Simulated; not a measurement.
# MgO: infrared lines

Periclase (MgO, space group Fm3̄m, No. 225), with a = 4.160 Å. The modes were computed with LDA by linear response (a plane-wave cutoff of 1143 eV and 8 × 8 × 8 k-points). Each line is drawn with a width of 8 cm⁻¹, chosen for the plot; the lines are those of transverse modes, and the longitudinal ones of polar modes lie higher.

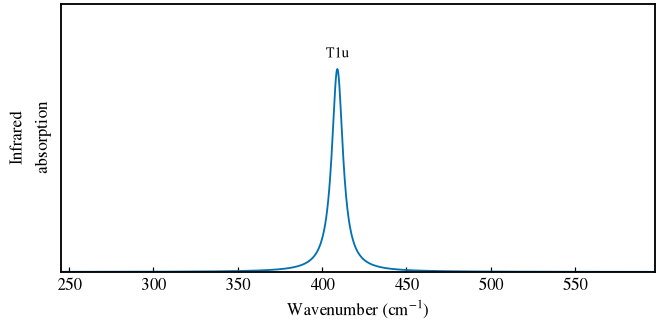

With two atoms in the primitive cell there are 3 optical modes. The two transverse ones lie at 409.1 cm⁻¹; the longitudinal one is lifted by its electric field. The crystal has a centre of inversion, so no mode shows in both spectra. The vibrations raise the dielectric constant from 3.17 (electrons alone) to 9.75. By the Lyddane–Sachs–Teller relation the longitudinal partner of the single infrared mode then lies at 717 cm⁻¹.

Cost of the run (DFPT phonons and Raman tensors, LDA, MgO, 2 atoms, k-mesh 8×8×8, cutoff 1142.9 eV): 63 s of wall time on 2 threads of Intel Xeon Platinum 8488C (Sapphire Rapids), shared host.
